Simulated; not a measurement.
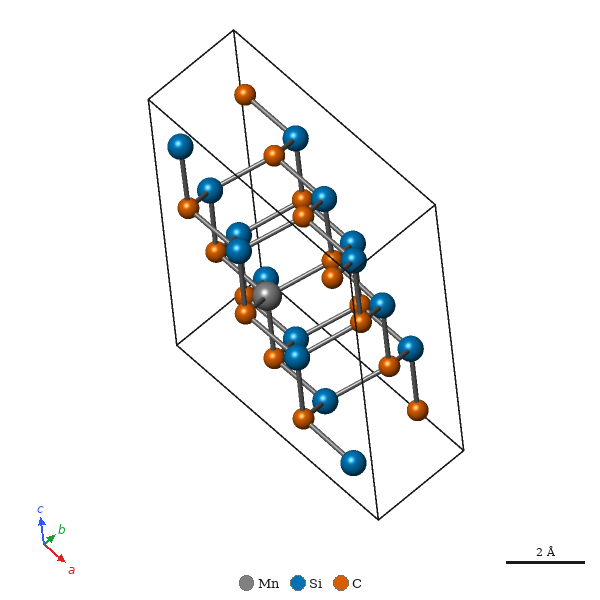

The crystal in a ball-and-stick representation, seen slightly off an axis. Thin lines show the supercell, with boundary atoms drawn in all their periodic places. The host is SiC, in a cell of 32 sites, and the cell is neutral.

Question: What kind of defect was put in?

Answer: Manganese on a silicon site (a substitutional impurity). It is bonded to four C in a tetrahedral arrangement at about 1.9 Å.

Level of theory and settings: DFT PBE, scalar-relativistic, plane waves, PAW, a kinetic-energy cutoff of 420 eV, the zone sampled with 1×1×1 points, Gaussian smearing of 0.01 eV, collinear spins.

Question: Does the defective cell carry a moment?

Answer: Yes, 3.0 μB in the cell.

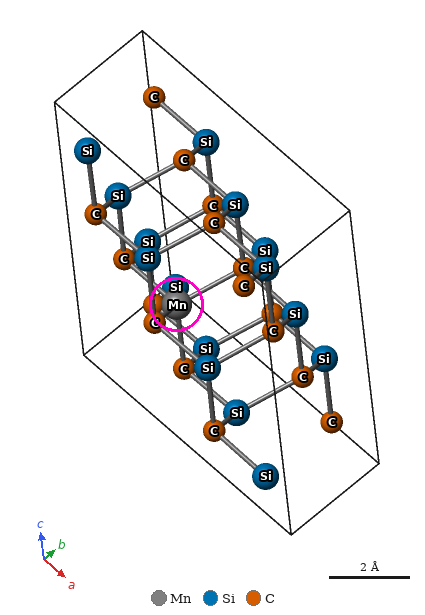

The same cell with a ring at the defect's site.

The atoms were relaxed in the host's cell with DFT PBE, scalar-relativistic, plane waves, PAW.

Run time: the PBE relaxation behind this (32 atoms in its input) took 5.9 s on 4 threads of Arm Neoverse V1, with a peak memory of 0.61 GiB. The machine was shared, so the time is rough. The program was a development build.
